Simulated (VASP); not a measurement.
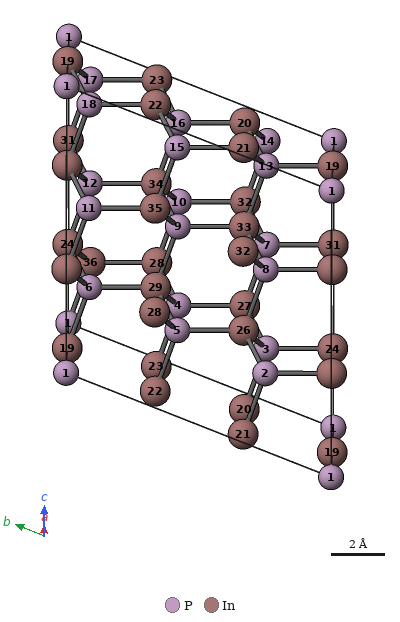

*The structure as given in the input (ball-and-stick view of the reduced cell, seen at an oblique angle; atoms are numbered from 1 in the order of the input). An atom can appear more than once, as a periodic image.*

InP: single-point calculation (part 1 of 2)

- system: InP (defect cell, 36 atoms in the cell)
- method: Kohn-Sham DFT of a periodic cell, LDA, VASP PAW LDA potentials, recommended, no spin polarisation (VASP 6.6.1)

The structure derives from an entry of the Crystallography Open Database. It belongs to a series of runs on one base structure; here: grid = ENCUT=400 dk=0.9 cell=3x3x2 ISMEAR=0 SIGMA=0.05 LREAL=Auto EDIFF=1e-06.

**OSZICAR**
```
N       E                     dE             d eps       ncg     rms          rms(c)
DAV:   1     0.358494156547E+04    0.35849E+04   -0.12046E+05   696   0.182E+03
DAV:   2     0.504805430905E+03   -0.30801E+04   -0.30570E+04   696   0.539E+02
DAV:   3    -0.107133909089E+03   -0.61194E+03   -0.59179E+03   780   0.248E+02
DAV:   4    -0.171557739317E+03   -0.64424E+02   -0.63458E+02   824   0.733E+01
DAV:   5    -0.174379037873E+03   -0.28213E+01   -0.28004E+01   872   0.137E+01    0.281E+01
RMM:   6    -0.167099235955E+03    0.72798E+01   -0.16941E+01   769   0.988E+00    0.152E+01
RMM:   7    -0.166866238721E+03    0.23300E+00   -0.18793E+01   871   0.648E+00    0.488E+00
RMM:   8    -0.166531718413E+03    0.33452E+00   -0.19105E+00   796   0.526E+00    0.329E+00
RMM:   9    -0.166477065408E+03    0.54653E-01   -0.10371E+00  1009   0.248E+00    0.177E+00
RMM:  10    -0.166463455104E+03    0.13610E-01   -0.17185E-01   891   0.129E+00    0.170E+00
RMM:  11    -0.166468130362E+03   -0.46753E-02   -0.72300E-02  1151   0.610E-01    0.181E+00
RMM:  12    -0.166489069813E+03   -0.20939E-01   -0.62200E-02  1018   0.367E-01    0.280E+00
RMM:  13    -0.166487235157E+03    0.18347E-02   -0.30684E-02   920   0.536E-01    0.321E+00
RMM:  14    -0.166468274092E+03    0.18961E-01   -0.27142E-02   868   0.494E-01    0.124E+00
RMM:  15    -0.166468340620E+03   -0.66528E-04   -0.53882E-03  1027   0.148E-01    0.684E-01
RMM:  16    -0.166468446876E+03   -0.10626E-03   -0.11562E-03  1154   0.709E-02    0.581E-01
RMM:  17    -0.166468341887E+03    0.10499E-03   -0.38201E-04  1059   0.332E-02    0.390E-01
RMM:  18    -0.166468233664E+03    0.10822E-03   -0.14398E-04  1061   0.213E-02    0.216E-01
RMM:  19    -0.166468117372E+03    0.11629E-03   -0.79594E-04  1086   0.503E-02    0.581E-01
RMM:  20    -0.166468122753E+03   -0.53805E-05   -0.91530E-05   835   0.160E-02    0.538E-01
RMM:  21    -0.166468136671E+03   -0.13918E-04   -0.49816E-05   715   0.113E-02    0.536E-01
RMM:  22    -0.166468155065E+03   -0.18394E-04   -0.25649E-05   722   0.740E-03    0.573E-01
RMM:  23    -0.166468168315E+03   -0.13250E-04   -0.10150E-05   619   0.638E-03    0.597E-01
RMM:  24    -0.166468179831E+03   -0.11516E-04   -0.64632E-06   553   0.458E-03    0.604E-01
RMM:  25    -0.166468182107E+03   -0.22766E-05   -0.17813E-06   448   0.369E-03    0.609E-01
RMM:  26    -0.166468179287E+03    0.28203E-05   -0.78256E-07   426   0.256E-03    0.598E-01
RMM:  27    -0.166468166233E+03    0.13054E-04   -0.17478E-06   480   0.400E-03    0.561E-01
RMM:  28    -0.166468148780E+03    0.17453E-04   -0.63071E-06   596   0.470E-03    0.514E-01
RMM:  29    -0.166468129017E+03    0.19764E-04   -0.10302E-05   651   0.493E-03    0.438E-01
RMM:  30    -0.166468087824E+03    0.41193E-04   -0.69371E-05   967   0.136E-02    0.206E-01
RMM:  31    -0.166468080897E+03    0.69266E-05   -0.29028E-05   775   0.881E-03    0.118E-01
RMM:  32    -0.166468081133E+03   -0.23612E-06   -0.28196E-06   479   0.506E-03
   1 F= -.16646808E+03 E0= -.16646191E+03  d E =-.123363E-01
```

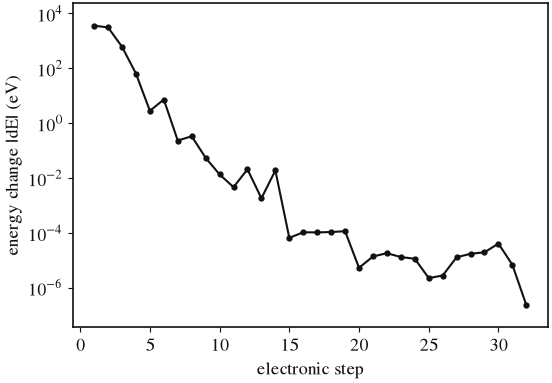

*Convergence of the self-consistent field: energy change |dE| against the electronic step.*

It takes 32 electronic steps. The density is held fixed in the first few steps, and dE rises again when its update begins.

**Parts of OUTCAR**
```
SYSTEM = InP
   EDIFF = 1E-6
   ENCUT = 400
   ISIF = 2
   ISMEAR = 0
   LASPH = .True.
   LREAL = Auto
   NELM = 120
   PREC = Accurate

 Found      2 irreducible k-points:

 Following reciprocal coordinates:
            Coordinates               Weight
  0.000000  0.000000  0.000000      1.000000
  0.000000  0.000000  0.500000      1.000000
   k-points           NKPTS =      2   k-points in BZ     NKDIM =      2   number of bands    NBANDS=    174
   number of dos      NEDOS =    301   number of ions     NIONS =     36
   total plane-waves  NPLWV = 381024
   dimension x,y,z NGX =    84 NGY =   84 NGZ =   54
   dimension x,y,z NGXF=   168 NGYF=  168 NGZF=  108
   ions per type =              18  18
   NGX,Y,Z   is equivalent  to a cutoff of  11.23, 11.23, 10.83 a.u.
   NGXF,Y,Z  is equivalent  to a cutoff of  22.46, 22.46, 21.66 a.u.
 SYSTEM =  InP
   PREC   = accura    normal or accurate (medium, high low for compatibility)
   ISTART =      0    job   : 0-new  1-cont  2-samecut
   ICHARG =      2    charge: 1-file 2-atom 10-const
   ISPIN  =      1    spin polarized calculation?
   LNONCOLLINEAR =      F non collinear calculations
   LSORBIT =      F    spin-orbit coupling
   LASPH  =      T    aspherical Exc in radial PAW
   ENCUT  =  400.0 eV  29.40 Ry    5.42 a.u.  20.28 20.28 13.52*2*pi/ulx,y,z
   NELM   =    120;   NELMIN=  2; NELMDL= -5     # of ELM steps
   EDIFF  = 0.1E-05   stopping-criterion for ELM
   LREAL  =      T    real-space projection
   EDIFFG = 0.1E-04   stopping-criterion for IOM
   NSW    =      0    number of steps for IOM
   IBRION =     -1    ionic relax: 0-MD 1-quasi-New 2-CG
   NFREE  =      0    steps in history (QN), initial steepest desc. (CG)
   ISIF   =      2    stress and relaxation
   ISYM   =      2    0-nonsym 1-usesym 2-fastsym
   POTIM  = 0.5000    time-step for ionic-motion
   TEBEG  =    0.0;   TEEND  =   0.0 temperature during run
   PSTRESS=    0.0 pullay stress
   NELECT =     324.0000    total number of electrons
   NUPDOWN=      -1.0000    fix difference up-down
   EMIN   =  10.00;   EMAX   =-10.00  energy-range for DOS
   EFERMI =   0.00;   METHOD = LEGACY
   ISMEAR =     0;   SIGMA  =   0.05  broadening in eV -4-tet -1-fermi 0-gaus
   EFERMI_NEDOS =   21; number of points for ismear=-14 and -15
   IALGO  =     68    algorithm
   IMIX   =      4    mixing-type and parameters
     AMIX     =   0.40;   BMIX     =  1.00
     AMIX_MAG =   1.60;   BMIX_MAG =  1.00
  volume/ion in A,a.u.               =      25.17       169.83
  Fermi-wavevector in a.u.,A,eV,Ry     =   1.162021  2.195901 18.371846  1.350293
  Thomas-Fermi vector in A             =   2.298587
   LORBIT       =      0    0 simple, 1 ext, 2 COOP (PROOUT), +10 PAW based schemes
   GGA     = CA    functional components
   LHFCALC =     F    Hartree Fock is set to
   AEXX    =    0.0000 exact exchange contribution
   IVDW    =     0    specifies the selected vdW correction
   LEPSILON=     F    determine dielectric tensor
   LRPA    =     F    only Hartree local field effects (RPA)
 non-spin polarized calculation
 RMM-DIIS sequential band-by-band and
 Gauss-broadening in eV      SIGMA  =   0.05
  energy-cutoff  :      400.00
  volume of cell :      906.00
 maximum number of plane-waves:     16517
 NGX is ok and might be reduce to    84
   NGX = 41   NGY = 41   NGZ = 27

 number of electron     323.9999983 magnetization

 Free energy of the ion-electron system (eV)
  ---------------------------------------------------
  ext. energy  EPLUGINS =         0.00000000
  ---------------------------------------------------
  free energy    TOTEN  =      -166.46808113 eV

  energy without entropy =     -166.45574479  energy(sigma->0) =     -166.46191296

 E-fermi :   5.6132     XC(G=0):  -9.6027     alpha+bet :-11.0545

 val. band max:        5.5660066612   @ k =   0.0000   0.0000   0.0000
 cond. band min:       5.6654346357   @ k =   0.0000   0.0000   0.5000
 fundamental gap:      0.0994279745
 Fermi energy:         5.6131739718

 k-point     1 :       0.0000    0.0000    0.0000
  band No.  band energies     occupation
      1      -9.7246      2.00000
      2      -9.6443      2.00000
      3      -9.4360      2.00000
      4      -9.3752      2.00000
      5      -9.3699      2.00000
      6      -9.3649      2.00000
      7      -9.3604      2.00000
      8      -9.3506      2.00000
      9      -9.3440      2.00000
     10      -9.3413      2.00000
     11      -9.3226      2.00000
     12      -9.3092      2.00000
     13      -9.3070      2.00000
     14      -9.2996      2.00000
     15      -9.2928      2.00000
     16      -9.2711      2.00000
     17      -9.2636      2.00000
     18      -9.2598      2.00000
     19      -9.2509      2.00000
     20      -9.2437      2.00000
     21      -9.2370      2.00000
     22      -9.2026      2.00000
     23      -9.2021      2.00000
     24      -9.1903      2.00000
     25      -9.1839      2.00000
     26      -9.1735      2.00000
     27      -9.1687      2.00000
     28      -9.1648      2.00000
     29      -9.1613      2.00000
     30      -9.1526      2.00000
     31      -9.1515      2.00000
     32      -9.1492      2.00000
     33      -9.1448      2.00000
     34      -9.1423      2.00000
     35      -9.1365      2.00000
     36      -9.1310      2.00000
     37      -9.1286      2.00000
     38      -9.1228      2.00000
     39      -9.1183      2.00000
     40      -9.1169      2.00000
     41      -9.1157      2.00000
     42      -9.1099      2.00000
     43      -9.1056      2.00000
     44      -9.1029      2.00000
     45      -9.1002      2.00000
     46      -9.0978      2.00000
     47      -9.0940      2.00000
     48      -9.0903      2.00000
     49      -9.0878      2.00000
     50      -9.0860      2.00000
     51      -9.0844      2.00000
     52      -9.0771      2.00000
     53      -9.0748      2.00000
     54      -9.0718      2.00000
     55      -9.0703      2.00000
     56      -9.0672      2.00000
     57      -9.0645      2.00000
     58      -9.0640      2.00000
     59      -9.0605      2.00000
     60      -9.0584      2.00000
     61      -9.0478      2.00000
     62      -9.0461      2.00000
     63      -9.0417      2.00000
     64      -9.0386      2.00000
     65      -9.0369      2.00000
     66      -9.0349      2.00000
     67      -9.0340      2.00000
     68      -9.0283      2.00000
     69      -9.0231      2.00000
     70      -9.0189      2.00000
     71      -9.0132      2.00000
     72      -9.0063      2.00000
     73      -9.0050      2.00000
     74      -8.9977      2.00000
     75      -8.9948      2.00000
     76      -8.9824      2.00000
     77      -8.9676      2.00000
     78      -8.9651      2.00000
     79      -8.9534      2.00000
     80      -8.9519      2.00000
     81      -8.9475      2.00000
     82      -8.9395      2.00000
     83      -8.8951      2.00000
     84      -8.8293      2.00000
     85      -8.7975      2.00000
     86      -8.7041      2.00000
     87      -8.6251      2.00000
     88      -8.5723      2.00000
     89      -8.4237      2.00000
     90      -8.3577      2.00000
     91      -6.6971      2.00000
     92      -5.9372      2.00000
     93      -5.4264      2.00000
     94      -5.3351      2.00000
     95      -5.2465      2.00000
     96      -5.0424      2.00000
     97      -4.9668      2.00000
     98      -4.9411      2.00000
     99      -4.8751      2.00000
    100      -4.7641      2.00000
    101      -4.4165      2.00000
    102      -4.3760      2.00000
    103      -4.2941      2.00000
    104      -4.2716      2.00000
    105      -4.2228      2.00000
    106      -4.1965      2.00000
    107      -4.1743      2.00000
    108      -3.5284      2.00000
    109      -1.4745      2.00000
    110      -0.7854      2.00000
    111      -0.6082      2.00000
    112      -0.5682      2.00000
    113      -0.5277      2.00000
    114      -0.4875      2.00000
    115      -0.4556      2.00000
    116      -0.4010      2.00000
    117      -0.3238      2.00000
    118      -0.0974      2.00000
    119      -0.0558      2.00000
    120       0.2002      2.00000
    121       0.2937      2.00000
    122       0.3784      2.00000
    123       0.4567      2.00000
    124       0.6134      2.00000
    125       0.9176      2.00000
    126       1.4436      2.00000
    127       1.5993      2.00000
    128       1.7071      2.00000
    129       1.7704      2.00000
    130       1.8701      2.00000
    131       2.1389      2.00000
    132       2.2064      2.00000
    133       2.2431      2.00000
    134       2.4099      2.00000
    135       2.6145      2.00000
    136       2.6690      2.00000
    137       2.8185      2.00000
    138       2.9286      2.00000
    139       2.9554      2.00000
    140       3.0004      2.00000
    141       3.0193      2.00000
    142       3.0299      2.00000
    143       3.1376      2.00000
    144       3.1766      2.00000
    145       3.3049      2.00000
    146       3.3257      2.00000
    147       3.5146      2.00000
    148       3.8764      2.00000
    149       4.0087      2.00000
    150       4.0188      2.00000
    151       4.0610      2.00000
    152       4.0828      2.00000
    153       4.1547      2.00000
    154       4.2337      2.00000
    155       4.2591      2.00000
    156       4.2970      2.00000
    157       4.3035      2.00000
    158       4.6658      2.00000
    159       4.7907      2.00000
    160       4.8828      2.00000
    161       5.1145      2.00000
    162       5.5660      1.81783
    163       5.6848      0.04281
    164       5.8413      0.00000
    165       6.1293      0.00000
    166       6.4300      0.00000
    167       6.5150      0.00000
    168       6.6435      0.00000
    169       6.7850      0.00000
    170       6.8306      0.00000
    171       6.9503      0.00000
    172       7.0619      0.00000
    173       7.1307      0.00000
    174       7.3447      0.00000

 k-point     2 :       0.0000    0.0000    0.5000
  band No.  band energies     occupation
      1      -9.7303      2.00000
      2      -9.6396      2.00000
      3      -9.4311      2.00000
      4      -9.3668      2.00000
      5      -9.3612      2.00000
      6      -9.3516      2.00000
      7      -9.3478      2.00000
      8      -9.3398      2.00000
      9      -9.3296      2.00000
     10      -9.3260      2.00000
     11      -9.3222      2.00000
     12      -9.3141      2.00000
     13      -9.3056      2.00000
     14      -9.2975      2.00000
     15      -9.2931      2.00000
     16      -9.2830      2.00000
     17      -9.2724      2.00000
     18      -9.2600      2.00000
     19      -9.2536      2.00000
     20      -9.2421      2.00000
     21      -9.2365      2.00000
     22      -9.2165      2.00000
     23      -9.1938      2.00000
     24      -9.1890      2.00000
     25      -9.1838      2.00000
     26      -9.1804      2.00000
     27      -9.1654      2.00000
     28      -9.1644      2.00000
     29      -9.1611      2.00000
     30      -9.1552      2.00000
     31      -9.1540      2.00000
     32      -9.1511      2.00000
     33      -9.1444      2.00000
     34      -9.1370      2.00000
     35      -9.1339      2.00000
     36      -9.1310      2.00000
     37      -9.1247      2.00000
     38      -9.1214      2.00000
     39      -9.1205      2.00000
     40      -9.1165      2.00000
     41      -9.1153      2.00000
     42      -9.1116      2.00000
     43      -9.1070      2.00000
     44      -9.1058      2.00000
     45      -9.1035      2.00000
     46      -9.0977      2.00000
     47      -9.0950      2.00000
     48      -9.0942      2.00000
     49      -9.0892      2.00000
     50      -9.0859      2.00000
     51      -9.0803      2.00000
     52      -9.0791      2.00000
     53      -9.0777      2.00000
     54      -9.0752      2.00000
     55      -9.0742      2.00000
     56      -9.0698      2.00000
     57      -9.0669      2.00000
     58      -9.0662      2.00000
     59      -9.0623      2.00000
     60      -9.0610      2.00000
     61      -9.0546      2.00000
     62      -9.0524      2.00000
     63      -9.0504      2.00000
     64      -9.0415      2.00000
     65      -9.0384      2.00000
     66      -9.0370      2.00000
     67      -9.0340      2.00000
     68      -9.0318      2.00000
     69      -9.0238      2.00000
     70      -9.0147      2.00000
     71      -9.0127      2.00000
     72      -9.0088      2.00000
     73      -9.0076      2.00000
     74      -9.0008      2.00000
     75      -8.9980      2.00000
     76      -8.9754      2.00000
     77      -8.9654      2.00000
     78      -8.9618      2.00000
     79      -8.9590      2.00000
     80      -8.9539      2.00000
     81      -8.9477      2.00000
     82      -8.9388      2.00000
     83      -8.8986      2.00000
     84      -8.8332      2.00000
     85      -8.8004      2.00000
     86      -8.6934      2.00000
```

The command was `mpirun -np 4 vasp_std > vasp.out`.
